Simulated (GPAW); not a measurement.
**Optical spectrum of CdS (Greenockite), level by level**

Settings are changed, step by step, from a base run on CdS (Greenockite). The cell comes from an older database entry, whose edges can differ from later determinations, mostly by under a per cent.

Calculated with GPAW 26.7.0; DFT, LDA, plane-wave PAW (GPAW data sets), scalar-relativistic, RPA, optical limit.

The database entry behind the starting cell differs from later determinations by our own check (about 0.35 % long), so it need not match the best structure at ambient conditions.

## 1. Set-up

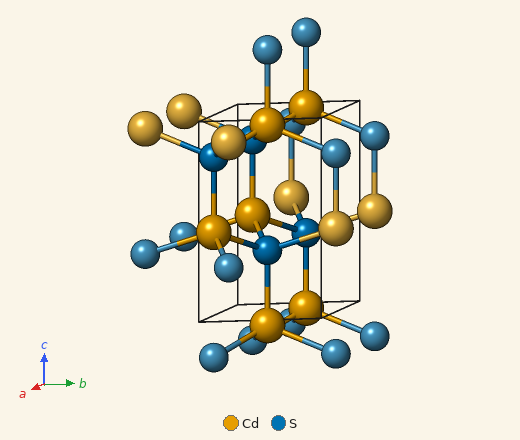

The cell as given, slightly off an axis (cadmium orange, sulfur blue). 2×1×1 cells are drawn. Some periodic images of atoms are drawn too.

Coordinates:

```
Cd S
1.0
     4.15000    0.00000    0.00000
    -2.07500    3.59401    0.00000
     0.00000    0.00000    6.73700
Cd S
2 2
Cartesian
  2.0750 1.1980 3.3685
  0.0000 2.3960 0.0000
  2.0750 1.1980 5.8949
  0.0000 2.3960 2.5264
```

## 2. Ground state

The self-consistent density comes first; it also tells whether there is a gap, which decides the occupations and the need for a Drude term.

This step: DFT, LDA, plane-wave PAW (GPAW data sets), scalar-relativistic, ground state (GPAW 26.7.0).

File gs.py:

```python
from ase import Atoms
from ase.dft.bandgap import bandgap
from gpaw import GPAW, PW, FermiDirac

atoms = Atoms(['Cd', 'Cd', 'S', 'S'],
              cell=[[4.149999999997, 0.000000000000, 0.000000000000],
                    [-2.074999999998, 3.594005425703, 0.000000000000],
                    [0.000000000000, 0.000000000000, 6.737000000000]],
              scaled_positions=[[0.666666666667, 0.333333333333, 0.500000000000],
                                [0.333333333333, 0.666666666667, 0.000000000000],
                                [0.666666666667, 0.333333333333, 0.875000000000],
                                [0.333333333333, 0.666666666667, 0.375000000000]],
              pbc=[True, True, True])
atoms.calc = GPAW(mode=PW(500), xc='LDA', kpts={'size': (6, 6, 4), 'gamma': True},
                  occupations=FermiDirac(0.05), maxiter=150, txt='gs.txt')
print('energy (eV)', atoms.get_potential_energy())
print('Fermi level (eV)', atoms.calc.get_fermi_level())
print('valence electrons', atoms.calc.get_number_of_electrons())
print('gap (eV)', bandgap(atoms.calc, output=None)[0])
print('direct gap (eV)', bandgap(atoms.calc, direct=True, output=None)[0])
atoms.calc.write('gs.gpw')
```

Command:

```
> OMP_NUM_THREADS=1 python gs.py
```

Numbers of over 12 decimals in the logs are rounded to 6 here.

The program printed:

```text
__  _  _
 | _ |_)|_||  |
 |__||  | ||/\| - 26.7.0

Versions:
  Python: 3.12.14
  ASE:    3.29.0
  Numpy:  2.5.5
  Scipy:  1.18.1
  Libxc:  7.0.0

Input parameters:
  mode=PW(ecut=500.0),
  kpts=MonkhorstPack(size=(6, 6, 4), gamma=True),
  maxiter=150,
  occupations=Occupations(name='fermi-dirac', width=0.05, fixmagmom=False),
  xc=XC(name='LDA')

Diagonalizing LCAO Hamiltonian
Converting LCAO to pw mode

            S

[...]
|         10 |        -3.960 |     2.000 |
|         11 |        -3.625 |     2.000 |
[...]
|         24 |        10.551 |     0.000 |
|         25 |        10.590 |     0.000 |

Gap: 0.894 eV
Transition (v -> c):
  (s=0, k=0, n=17, [0.00, 0.00, 0.00]) -> (s=0, k=0, n=18, [0.00, 0.00, 0.00])
No difference between direct/indirect transitions

--- standard output ---
energy (eV) -15.177318
Fermi level (eV) 3.663887
valence electrons 36.0
gap (eV) 0.894334
direct gap (eV) 0.894334
[key lines of the parts left out:]
Converged in 8 steps
Free energy:     -15.177320
dipole moment: (-0.000005, -0.000019, -19.087776)  # |e|*Ang
```

Wall time 23 s (1 thread of Arm Neoverse V2, shared host); peak memory 0.18 GiB.

Numbers from this step:

| Item | Value |
| --- | --- |
| energy | -15.18 eV |
| Fermi energy | 3.664 eV |
| gap on the k-mesh | 0.8943 eV |
| direct gap on the mesh | 0.8943 eV |
| electrons | 36 |

There is a gap, 0.89 eV on this mesh (points off the mesh can give less), so no carriers' term is needed.

## 3. Bands for the response

At the fixed density, many empty bands are solved on the mesh of the response, since the spectrum sums over them.

This step: DFT, LDA, plane-wave PAW (GPAW data sets), scalar-relativistic, bands at fixed density (GPAW 26.7.0).

File nscf.py:

```python
from ase.dft.bandgap import bandgap
from gpaw import GPAW, FermiDirac

calc = GPAW('gs.gpw').fixed_density(kpts={'size': (12, 12, 6), 'gamma': True}, nbands=72, convergence={'bands': 66},
                                    occupations=FermiDirac(0.001), txt='nscf.txt')
print('gap (eV)', bandgap(calc, output=None)[0])
print('direct gap (eV)', bandgap(calc, direct=True, output=None)[0])
print('top band over the Fermi level (eV)', min(calc.get_eigenvalues(kpt=k)[65] for k in range(len(calc.get_ibz_k_points()))) - calc.get_fermi_level())
calc.write('full.gpw', mode='all')
```

Command:

```
> OMP_NUM_THREADS=1 python nscf.py
```

The program printed:

```text
Diagonalizing LCAO Hamiltonian
Converting LCAO to pw mode
convergence criteria:
- Maximum integral of absolute [eigenst]ate change: 4e-08 eV^2 / valence electron
maximum number of iterations: 150

SCF iterations
|iter     |      energy | eigst |  dens |
|iter:   1||             | +3.58 |       |
|iter:   2||             | +2.34 |       |
|iter:   3||             | +1.31 |       |
[...]
|iter:  24||             | -7.19 |       |
|iter:  25||             | -7.39 |       |
|iter:  26||             | -7.59c|       |
SCF steps: 26
  __  _  _
 | _ |_)|_||  |
 |__||  | ||/\| - 26.7.0

Versions:
  Python: 3.12.14
  ASE:    3.29.0
  Numpy:  2.5.5
  Scipy:  1.18.1
  Libxc:  7.0.0

Input parameters:
  mode=PW(ecut=500.0),
  convergence={'bands': 66},
  gpts=array([24, 24, 35]),
  kpts=MonkhorstPack(size=(12, 12, 6), gamma=True),
  maxiter=150,
  nbands=72,
  occupations=Occupations(name='fermi-dirac', width=0.001, fixmagmom=False),
  parallel={},
  xc=XC(name='LDA')

--- standard output ---
gap (eV) 0.894334
direct gap (eV) 0.894334
top band over the Fermi level (eV) 29.650874216564
```

Elapsed: 12 min, on 1 thread; peak memory 0.52 GiB.

## 4. Dielectric function, RPA

Local fields let the induced charge screen the field inside the cell, which as a rule lowers ε, most along directions where the density is uneven.

This step: DFT, LDA, plane-wave PAW (GPAW data sets), scalar-relativistic, RPA, optical limit (GPAW 26.7.0).

File df.py:

```python
from gpaw.response.df import DielectricFunction

df = DielectricFunction('full.gpw', frequencies={'type': 'nonlinear', 'domega0': 0.03, 'omega2': 8},
                        ecut=50,
                        eta=0.15,
                        nbands=66,
                        txt='df.txt')
for direction in ['x', 'z']:
    df.get_dielectric_function(xc='RPA', direction=direction, filename=f'df_{direction}.csv')
```

Command:

```
> OMP_NUM_THREADS=1 python df.py
```

The program printed:

```text
Using integrator: PointIntegrator
NonLinearFrequencyDescriptor(from 0.000 to 46.548 eV, 456 points)
Nonperiodic BCs:  [False False False]
Using integrator: PointIntegrator
NonLinearFrequencyDescriptor(from 0.000 to 46.548 eV, 456 points)
Nonperiodic BCs:  [False False False]

Calculating chi0 body with:
    Ground state adapter containing:
    Number of spins: 1
    Number of kpoints: 864
    Number of irreducible kpoints: 100
    Number of completely occupied states: 18
    Number of partially occupied states: 18

    Linear response parametrization:
    q_c: [0.0, 0.0, 0.0]
[...]
Calculating chi0 optical extensions with:
    Ground state adapter containing:
    Number of spins: 1
    Number of kpoints: 864
    Number of irreducible kpoints: 100
    Number of completely occupied states: 18
    Number of partially occupied states: 18

    Linear response parametrization:
    Number of frequency points: 456
    Planewave cutoff: 50.0
    Number of bands: 66
    Number of planewaves: 97
    Broadening (eta): 0.15
Integrating chi0 head and wings.

Symmetries of q_c:
    Direct symmetries (Uq -> q): 6
    Indirect symmetries (TUq -> q): 6
In total 12 allowed symmetries.

100 groups of equivalent kpoints. 88.425926% reduction.

Integral kind: spectral function wings
```

Wall time 68 s (1 thread); peak memory 0.46 GiB.

Read-outs, printed or worked out from the files:

- electronic dielectric constant ε∞, mean over x, y and z (by symmetry where fewer were run): 6.434
- centre of weight of the strongest loss peak in the window: 16.39 eV

The Im ε has structure finer than the step of the table below, so its rows give means over 2 eV, whole bins alone (the curve runs from 0 to 29.5 eV). Peaks (eV: height): E ∥ x 4.5: 6.15, 5.1: 5.96, 6.6: 5.69; E ∥ z 1.5: 2.38, 4.6: 7.48, 5.2: 7.35, 6.5: 5.69, 7.9: 5.51.

Sum at mesh points, not converged in k; values under the direct gap are tails of Lorentzian lines. Table of Im ε by photon energy; means over each step:

| photon energy (eV) | E ∥ x | E ∥ z |
| --- | --- | --- |
| 2 | 1.70 | 1.79 |
| 4 | 4.72 | 5.13 |
| 6 | 5.14 | 4.89 |
| 8 | 4.14 | 4.31 |
| 10 | 1.97 | 1.94 |
| 12 | 1.18 | 1.10 |
| 14 | 0.827 | 0.925 |
| 16 | 0.569 | 0.567 |
| 18 | 0.489 | 0.439 |
| 20 | 0.434 | 0.444 |
| 22 | 0.363 | 0.361 |
| 24 | 0.298 | 0.298 |
| 26 | 0.282 | 0.271 |
| 28 | 0.228 | 0.205 |

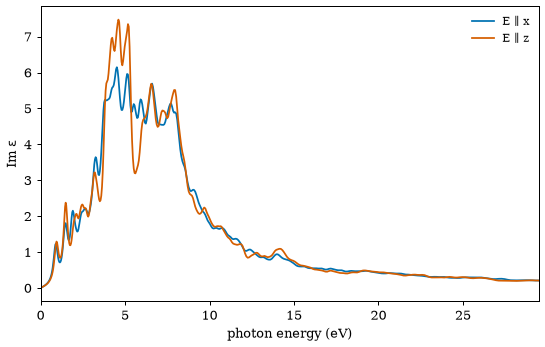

Im ε, plotted against photon energy.

## 5. Tetrahedron sum

Another way to do the sum over the zone.

Edit df.py of step 4 so:

```diff
@@ -6,4 +6,5 @@
                         nbands=66,
+                        integrationmode='tetrahedron integration',
                         txt='df.txt')
-for direction in ['x', 'z']:
+for direction in ['x']:
     df.get_dielectric_function(xc='RPA', direction=direction, filename=f'df_{direction}.csv')
```

Command:

```
> OMP_NUM_THREADS=1 python df.py
```

The program printed:

```text
Using integrator: TetrahedronIntegrator
NonLinearFrequencyDescriptor(from 0.000 to 46.548 eV, 456 points)
Nonperiodic BCs:  [False False False]
Using integrator: TetrahedronIntegrator
NonLinearFrequencyDescriptor(from 0.000 to 46.548 eV, 456 points)
Nonperiodic BCs:  [False False False]

Calculating chi0 body with:
    Ground state adapter containing:
    Number of spins: 1
    Number of kpoints: 864
    Number of irreducible kpoints: 100
    Number of completely occupied states: 18
    Number of partially occupied states: 18

    Linear response parametrization:
[...]
100 groups of equivalent kpoints. 88.425926% reduction.

Calculating chi0 optical extensions with:
    Ground state adapter containing:
    Number of spins: 1
    Number of kpoints: 864
    Number of irreducible kpoints: 100
    Number of completely occupied states: 18
    Number of partially occupied states: 18

    Linear response parametrization:
    Number of frequency points: 456
    Planewave cutoff: 50.0
    Number of bands: 66
    Number of planewaves: 97
    Broadening (eta): 0.15
Integrating chi0 head and wings.

Symmetries of q_c:
    Direct symmetries (Uq -> q): 6
    Indirect symmetries (TUq -> q): 6
In total 12 allowed symmetries.

100 groups of equivalent kpoints. 88.425926% reduction.
```

It took 82 s on 1 thread; peak memory 0.47 GiB.

This step gave:

```
electronic dielectric constant ε∞ along x                 : 7.702
centre of weight of the strongest loss peak in the window : 16.99 eV
```

The tetrahedron sum gives smoother curves; where it departs from the point sum, at least one of the two isn't converged on this mesh.

The Im ε has structure finer than the step of the table below, so its rows give means over 2 eV, whole bins alone (the curve runs from 0 to 29.5 eV). Peaks (eV: height): base run 4.5: 6.15, 5.1: 5.96, 6.6: 5.69; tetrahedron sum 4.6: 7.82.

The runs together. Table of Im ε by photon energy; means over each step:

| photon energy (eV) | base run | tetrahedron sum |
| --- | --- | --- |
| 2 | 1.70 | 3.10 |
| 4 | 4.72 | 6.23 |
| 6 | 5.14 | 5.82 |
| 8 | 4.14 | 4.32 |
| 10 | 1.97 | 1.98 |
| 12 | 1.18 | 1.18 |
| 14 | 0.827 | 0.830 |
| 16 | 0.569 | 0.586 |
| 18 | 0.489 | 0.504 |
| 20 | 0.434 | 0.442 |
| 22 | 0.363 | 0.359 |
| 24 | 0.298 | 0.287 |
| 26 | 0.282 | 0.283 |
| 28 | 0.228 | 0.229 |

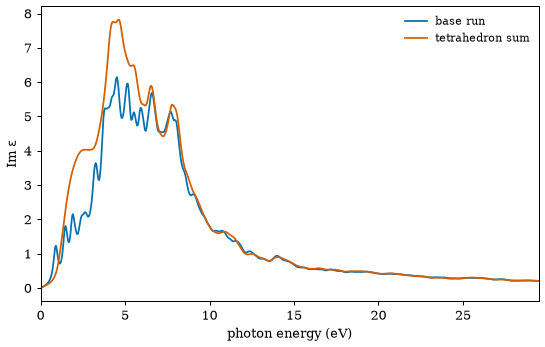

Im ε, plotted against photon energy.

ε∞ along x goes from 6.40 to 7.70 and the centre of weight of the strongest loss peak goes from 16.4 to 17.0 eV, at about the same cost with the bands' step included (this step alone took 82 s, against 68 s). The two runs hold different numbers of directions, so their times don't compare closely.

## 6. Long-range kernel, α = 0.5 with scissors of 1 eV

The long-range kernel −α/q² adds an attraction of electron and hole with one typed parameter; it suits continuum excitons, not bound series.

This step: DFT, LDA, plane-wave PAW (GPAW data sets), scalar-relativistic, linear-response TDDFT with the long-range kernel, α = 0.5, optical limit (GPAW 26.7.0).

File df.py:

```python
from gpaw.response.df import DielectricFunction

df = DielectricFunction('full.gpw', frequencies={'type': 'nonlinear', 'domega0': 0.03, 'omega2': 8},
                        ecut=50,
                        eta=0.15,
                        nbands=66,
                        eshift=1,
                        txt='df.txt')
for direction in ['x']:
    df.get_dielectric_function(xc='LR0.5', direction=direction, filename=f'df_{direction}.csv')
```

Command:

```
> OMP_NUM_THREADS=1 python df.py
```

The program printed:

```text
Using integrator: PointIntegrator
NonLinearFrequencyDescriptor(from 0.000 to 46.548 eV, 456 points)
Nonperiodic BCs:  [False False False]
Using integrator: PointIntegrator
NonLinearFrequencyDescriptor(from 0.000 to 46.548 eV, 456 points)
Nonperiodic BCs:  [False False False]

Calculating chi0 body with:
    Ground state adapter containing:
    Number of spins: 1
    Number of kpoints: 864
    Number of irreducible kpoints: 100
    Number of completely occupied states: 18
    Number of partially occupied states: 18

    Linear response parametrization:
    q_c: [0.0, 0.0, 0.0]
[...]
Calculating chi0 optical extensions with:
    Ground state adapter containing:
    Number of spins: 1
    Number of kpoints: 864
    Number of irreducible kpoints: 100
    Number of completely occupied states: 18
    Number of partially occupied states: 18

    Linear response parametrization:
    Number of frequency points: 456
    Planewave cutoff: 50.0
    Number of bands: 66
    Number of planewaves: 97
    Broadening (eta): 0.15
Integrating chi0 head and wings.

Symmetries of q_c:
    Direct symmetries (Uq -> q): 6
    Indirect symmetries (TUq -> q): 6
In total 12 allowed symmetries.

100 groups of equivalent kpoints. 88.425926% reduction.

Integral kind: spectral function wings
```

Elapsed: 66 s, on 1 thread; peak memory 0.46 GiB.

Numbers from this step:

- electronic dielectric constant ε∞ along x: 6.208
- main peak of Im epsilon, first axis: 4.755 eV
- centre of weight of the strongest loss peak in the window: 17.48 eV

The Im ε has structure finer than the step of the table below, so its rows give means over 1 eV, whole bins alone (the curve runs from 0 to 29.5 eV). Peaks (eV: height): base run 4.5: 6.15, 5.1: 5.96, 6.6: 5.69; long-range kernel, α = 0.5 with scissors of 1 eV 4.7: 7.91.

The runs together. Im ε against photon energy; means over each step:

| photon energy (eV) | base run | long-range kernel, α = 0.5 with scissors of 1 eV |
| --- | --- | --- |
| 1 | 0.907 | 0.149 |
| 2 | 1.77 | 1.49 |
| 3 | 2.70 | 2.75 |
| 4 | 5.13 | 4.30 |
| 5 | 5.42 | 7.26 |
| 6 | 4.96 | 6.15 |
| 7 | 4.90 | 5.28 |
| 8 | 4.52 | 4.74 |
| 9 | 2.73 | 3.96 |
| 10 | 1.85 | 2.35 |
| 11 | 1.53 | 1.64 |
| 12 | 1.17 | 1.39 |
| 13 | 0.889 | 1.07 |
| 14 | 0.860 | 0.826 |
| 15 | 0.685 | 0.812 |
| 16 | 0.562 | 0.646 |
| 17 | 0.529 | 0.539 |
| 18 | 0.480 | 0.511 |
| 19 | 0.471 | 0.467 |
| 20 | 0.425 | 0.459 |
| 21 | 0.406 | 0.416 |
| 22 | 0.362 | 0.399 |
| 23 | 0.319 | 0.356 |
| 24 | 0.298 | 0.314 |
| 25 | 0.290 | 0.294 |
| 26 | 0.289 | 0.287 |
| 27 | 0.255 | 0.284 |
| 28 | 0.220 | 0.249 |

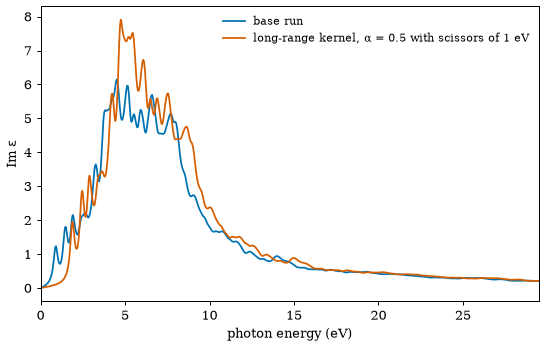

Im ε against photon energy.

ε∞ along x goes from 6.40 to 6.21 and the centre of weight of the strongest loss peak goes from 16.4 to 17.5 eV, at about the same cost with the bands' step included (this step alone took 66 s, against 68 s). Kernel and scissors change together here, so their effects are mixed. The two runs hold different numbers of directions, so their times don't compare closely.

## 7. Another setting tried

In this try the input is made faulty on purpose, to show what that does.

This step: DFT, LDA, plane-wave PAW (GPAW data sets), scalar-relativistic, linear-response TDDFT with the alda2 kernel, optical limit (GPAW 26.7.0).

File df.py:

```python
from gpaw.response.df import DielectricFunction

df = DielectricFunction('full.gpw', frequencies={'type': 'nonlinear', 'domega0': 0.03, 'omega2': 8},
                        ecut=50,
                        eta=0.15,
                        nbands=66,
                        txt='df.txt')
for direction in ['x']:
    df.get_dielectric_function(xc='ALDA2', direction=direction, filename=f'df_{direction}.csv')
```

Command:

```
> OMP_NUM_THREADS=1 python df.py
```

The program printed:

```text
Using integrator: PointIntegrator
NonLinearFrequencyDescriptor(from 0.000 to 46.548 eV, 456 points)
Nonperiodic BCs:  [False False False]
Using integrator: PointIntegrator
NonLinearFrequencyDescriptor(from 0.000 to 46.548 eV, 456 points)
Nonperiodic BCs:  [False False False]

Calculating chi0 body with:
    Ground state adapter containing:
    Number of spins: 1
    Number of kpoints: 864
    Number of irreducible kpoints: 100
    Number of completely occupied states: 18
    Number of partially occupied states: 18

    Linear response parametrization:
    q_c: [0.0, 0.0, 0.0]
    Number of frequency points: 456
    Planewave cutoff: 50.0
    Number of bands: 66
    Number of planewaves: 97
    Broadening (eta): 0.15

Integrating chi0 body.

Symmetries of q_c:
    Direct symmetries (Uq -> q): 6
    Indirect symmetries (TUq -> q): 6
In total 12 allowed symmetries.

100 groups of equivalent kpoints. 88.425926% reduction.

Integral kind: spectral function

Calculating chi0 optical extensions with:
    Ground state adapter containing:
    Number of spins: 1
    Number of kpoints: 864
    Number of irreducible kpoints: 100
    Number of completely occupied states: 18
    Number of partially occupied states: 18

    Linear response parametrization:
    Number of frequency points: 456
    Planewave cutoff: 50.0
    Number of bands: 66
    Number of planewaves: 97
    Broadening (eta): 0.15
Integrating chi0 head and wings.

Symmetries of q_c:
    Direct symmetries (Uq -> q): 6
    Indirect symmetries (TUq -> q): 6
In total 12 allowed symmetries.

100 groups of equivalent kpoints. 88.425926% reduction.

Integral kind: spectral function wings

--- standard output ---
[traceback left out]
AssertionError
```

The job ended after 62 s (1 thread; peak memory 0.46 GiB).

The run ended with an error.

The fault put into the input: a kernel that the program lacks.

The cure is a kernel that the program knows, such as RPA or ALDA.

(Continued in part 2 of 2.)

[Machine, clock and banner lines and Python warnings are left out of the logs.]

[Logs are printed without paths, hosts, clocks, repeated set-up lines and the standing remarks that a program may print on its own settings, such as how far it seeks lower states.]

[Hosts, paths, dates, database ids (printed as entryN), source tags and the programs' standing remarks are cut or masked in the printed files.]
